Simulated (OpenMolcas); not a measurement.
# CCSD(T)/def2-SV(P) (core potential) run of CH2ClI (chloroiodomethane)

What is the vertical electron affinity of CH2ClI (chloroiodomethane) at CCSD(T)/def2-SV(P) (core potential)? 

The results are computed with OpenMolcas 26.06.

**What is known from experiment.**

Chloroiodomethane has been studied in the gas phase by photoionisation. Mass-analysed threshold ionisation in earlier work gave an adiabatic ionisation energy of 9.7506 ± 0.0006 eV [1]. The onset of the parent-ion yield, measured with synchrotron radiation on an effusive beam at 298 K, is 9.71 ± 0.01 eV [1]. The source regards the two as consistent [1], though they differ by 0.04 eV, more than the stated uncertainties. The electron is removed from the iodine nonbonding orbitals, leaving the cation in its ground state [1].

Photoionisation efficiency curves from the same beam experiment gave appearance energies for the fragment ions. Loss of iodine, forming CH₂Cl⁺, begins at 10.79 ± 0.01 eV, and loss of chlorine, forming CH₂I⁺, at 11.66 ± 0.03 eV [1]. The source attributes the former to direct breaking of the C–I bond [1]. Spin–orbit coupling in the free iodine atom lowers this threshold by roughly 0.3 eV relative to a calculation that omits it.

I⁺ appears at 13.15 ± 0.19 eV and ICl⁺ at 15.01 ± 0.02 eV [1]. Both lie above the adiabatic thresholds calculated for barrierless dissociation, ICl⁺ by much the more [1], and they are upper limits to the reaction energies.

For the electronic ground state, earlier experimental work gave a C–Cl length of 1.774 Å, a C–I length of 2.137 Å and a Cl–C–I angle of 112.5° [1].

Sources

[1] "VUV Photofragmentation of Chloroiodomethane: The Iso-CH2I–Cl and Iso-CH2Cl–I Radical Cation Formation" (2020, doi:10.1021/acs.jpca.0c05754)

This is context; the session makes no direct comparison.

### 1 The structure to begin with

CH2ClI has 5 atoms, charge 0, and is taken as a singlet. As SMILES, `ClCI`. The coordinates come from a GFN2-xTB relaxation.

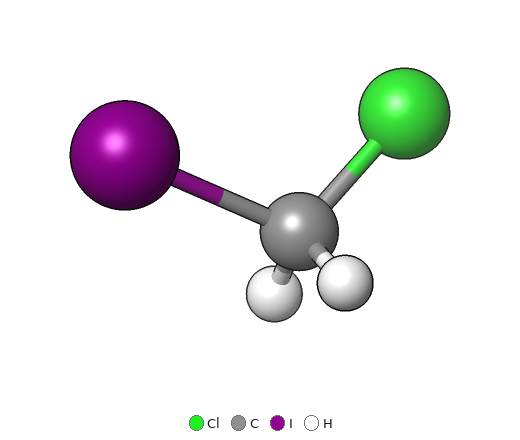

Viewed from a chosen angle; chlorine green, carbon grey, iodine purple, hydrogen white.

### 2 A single-point energy at CCSD(T)/def2-SV(P) (core potential)

mol.xyz reads:

```xyz
5

Cl    -1.484010     0.191190     0.874260
C     -0.057870     0.104240    -0.161510
I      1.562070    -1.009740     0.715080
H      0.306740     1.110250    -0.341770
H     -0.326920    -0.395940    -1.086060
```

job.input reads:

```
* CH2ClI CCSD(T)

&GATEWAY
  BasLib = $CurrDir
  Coord = mol.xyz
  Basis = def2-SVP
  Group = NoSym

&SEWARD

&SCF
  PrOrbitals = 0

&RASSCF
  FileOrb = $Project.ScfOrb
  Spin = 1
  Nactel = 0 0 0
  Inactive = 25
  Ras2 = 0
  OutOrbitals = Canonical
  OrbListing = Nothing

&MOTRA
  JobIph
  Frozen = 10

&CCSDT
  CCT
  Triples = 2
  Iterations = 50
  Extrapolation = 5 4
```

The basis set def2-SV(P) is read from a file made from the Basis Set Exchange's data (not shown).

On the command line:

```sh
export MOLCAS_MEM=1860
pymolcas job.input > job.log
```

Log:

```text
--- Start Module: gateway ---
[...]
--- Stop Module: gateway /rc=_RC_ALL_IS_WELL_ ---
[...]
      Basis functions           62
[...]
       Convergence after  11 Iterations
[...]
::    Total SCF energy                               -794.9854665011
[...]
      Total spin, S                                     0.0000000000
[...]
      Number of active orbitals                  0
[...]
      Spin quantum number                      0.0
[...]
      Active orbitals                            0
[...]
      Number of CSFs                             1
[...]
      Number of root(s) required                 1
[...]
      Convergence after  4 iterations
[...]
      Natural orbitals and occupation numbers for root  1
      ************************************************************************************************************************
      *                                                    Final results                                                     *
      ************************************************************************************************************************
[...]
::    RASSCF root number  1 Total energy:   -794.98546650
[...]
      Total electronic charge=   50.000000
      Total            charge=   -0.000000
[...]
      Dipole Moment (debye):
      Origin of the operator (angstrom)=    0.8279   -0.6793    0.6705
                   X=  3.2668E-01               Y=  5.8983E-01               Z= -1.4706E+00           Total=  1.6178E+00
      Quadrupole Moment (debye*angstrom):
[...]
--- Start Module: motra ---
[...]
      *** WARNING: Default frozen orbitals is overwritten by user input.
      *** Default values:   6
[...]
--- Stop Module: motra /rc=_RC_ALL_IS_WELL_ ---
--- Start Module: ccsdt ---
[...]
      Convergence after                    14  Iterations
      Total energy (diff) :    -795.39887126      -0.00000002
[...]
 METHOD                       : CCSD+T(CCSD)+<T3(1)WT1> = CCSD(T)
[...]
       CCSD     =      -795.3988712579715
[...]
--- Stop Module: ccsdt /rc=_RC_ALL_IS_WELL_ ---
[...]
```

It took 17 s on 1 thread of Arm Neoverse V1, shared host; peak memory 0.4 GiB.

### 3 The doublet anion, same level

mol.xyz is that of step 2.

job.input reads:

```
* CH2ClI CCSD(T)
>>> EXPORT MOLCAS_PRINT=2
&GATEWAY
BasLib = $CurrDir
Coord = mol.xyz
Basis = def2-SVP
Group = NoSym
&SEWARD
&SCF
UHF
Charge = -1
Spin = 2
PrOrbitals = 0
&RASSCF
FileOrb = $Project.UnaOrb
Spin = 2
Nactel = 1 0 0
Inactive = 25
Ras2 = 1
OutOrbitals = Canonical
OrbListing = Nothing
&MOTRA
JobIph
Frozen = 10
&CCSDT
CCT
Triples = 3
Iterations = 50
Extrapolation = 5 4
```

The basis set def2-SV(P) is read from a file made from the Basis Set Exchange's data (not shown).

On the command line:

```sh
export MOLCAS_MEM=1860
pymolcas job.input > job.log
```

Log:

```text
--- Start Module: gateway ---
[...]
--- Stop Module: gateway /rc=_RC_ALL_IS_WELL_ ---
[...]
      Basis functions           62
[...]
       Convergence after  17 Iterations
[...]
::    Total SCF energy                               -794.9355009511
[...]
      Total spin, S                                     0.5072831332
[...]
      Number of active orbitals                  1
[...]
      Spin quantum number                      0.5
[...]
      Active orbitals                            1
[...]
      Number of CSFs                             1
[...]
      Number of root(s) required                 1
[...]
      Convergence after 10 iterations
[...]
      printout of CI-coefficients larger than  0.05 for root  1
      energy=    -794.930057
      conf/sym  1     Coeff  Weight
             1  u   1.00000 1.00000
      Natural orbitals and occupation numbers for root  1
      sym 1:   1.000000
      ************************************************************************************************************************
      *                                                    Final results                                                     *
[...]
::    RASSCF root number  1 Total energy:   -794.93005658
[...]
      Total electronic charge=   51.000000
      Total            charge=   -1.000000
[...]
      Dipole Moment (debye):
      Origin of the operator (angstrom)=    0.8279   -0.6793    0.6705
                   X=  1.5504E-01               Y=  3.3800E-01               Z= -8.1542E-01           Total=  8.9621E-01
      Center of Charge (angstrom)
[...]
--- Start Module: motra ---
[...]
      *** WARNING: Default frozen orbitals is overwritten by user input.
      *** Default values:   6
[...]
--- Stop Module: motra /rc=_RC_ALL_IS_WELL_ ---
--- Start Module: ccsdt ---
[...]
      Convergence after                    14  Iterations
      Total energy (diff) :    -795.34906859       0.00000002
[...]
 METHOD                       : CCSD+T(CCSD)+<T3(1)WT1>+<T3(1)UT2> = CCSD(T)
[...]
       CCSD     =      -795.3490685915057
[...]
--- Stop Module: ccsdt /rc=_RC_ALL_IS_WELL_ ---
[...]
```

Wall time 19 s (1 thread of Arm Neoverse V1, shared host); peak memory 0.4 GiB.

### 4 Results

Level: CCSD(T)/def2-SV(P) (core potential), 10 core orbitals frozen.

```
                                                    quantity          value
                                singlet CH2ClI: total energy  -795.40959 Eh
          singlet CH2ClI: dipole moment (mean-field density)         1.62 D
         singlet CH2ClI: HOMO energy (Hartree–Fock orbitals)      -10.19 eV
         singlet CH2ClI: LUMO energy (Hartree–Fock orbitals)        2.26 eV
       singlet CH2ClI: HOMO–LUMO gap (Hartree–Fock orbitals)       12.46 eV
singlet CH2ClI: correlation energy (10 core orbitals frozen)     -424.1 mEh
                              singlet CH2ClI: (T) correction     -10.72 mEh
                                 doublet anion: total energy  -795.35892 Eh
                               doublet anion: (T) correction      -9.85 mEh
           vertical electron affinity (to the doublet anion)      -1.379 eV
```

The anion lies 1.38 eV (32 kcal/mol) above the neutral: the electron isn't bound at this level, and such a value depends on the basis. Without diffuse functions anions come out too high. The triples (singlet CH2ClI) make up 2.5 % of the correlation energy.
